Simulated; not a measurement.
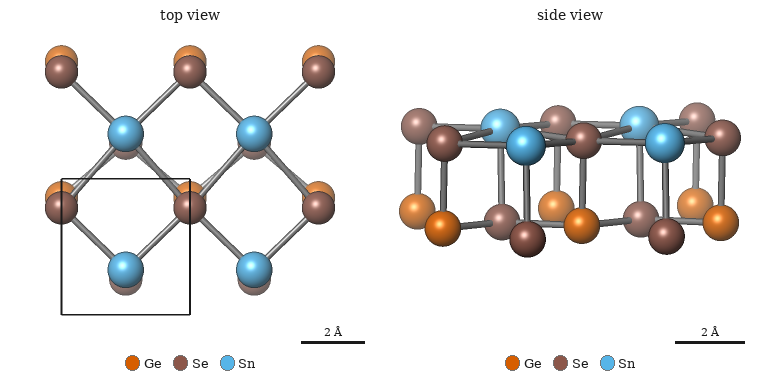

Monolayer SnGeSe2, seen from above and from the side.

Method: DFT PBE+D3(BJ), scalar-relativistic, plane waves, PAW. Cutoff 420 eV, 21 × 20 k-points, Gaussian smearing 0.05 eV, dipole correction. No spin polarisation. Spin–orbit coupling is left out; with Sn it can shift levels and gaps.

Model: Tersoff–Hamann, s-wave tip, no tip–sample forces. Zero bias is put in the middle of the gap by convention. Bias windows are sharp sums over the levels of the k mesh.

```
CELL_PARAMETERS angstrom
4.09218 0.00000 0.00000
0.00000 4.32934 0.00000
0.00000 0.00000 22.69391
ATOMIC_POSITIONS crystal
Ge 0.00000 0.86038 0.44320
Se 0.50000 0.26315 0.44065
Se 0.00000 0.78676 0.55409
Sn 0.50000 0.33055 0.55935
```

The last single point, restarted from the relaxation's density, took 5.8 min on 1 thread of Arm Neoverse V1, on a shared host, peak memory 1.5 GiB.

**Predict the constant-height image 3.0 Å above the topmost atom at −1.20 V.**

The brightest spots lie over the top Sn atoms; the darkest points are over points 1.3 Å to the side of the top Se atoms. The brightest point carries 12 times the current of the darkest.

**Predict the constant-height image 3.5 Å above the topmost atom at +1.80 V.**

The brightest spots lie over the top Sn atoms; the darkest points are over the top Se atoms. The brightest point carries 1.6 times the current of the darkest.

The computed images, with the atoms seen from above drawn over one corner (deeper ones smaller):

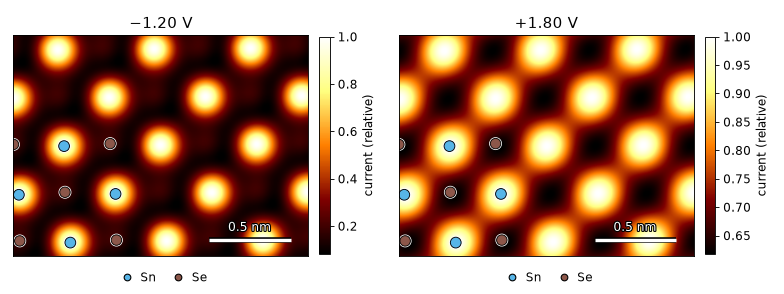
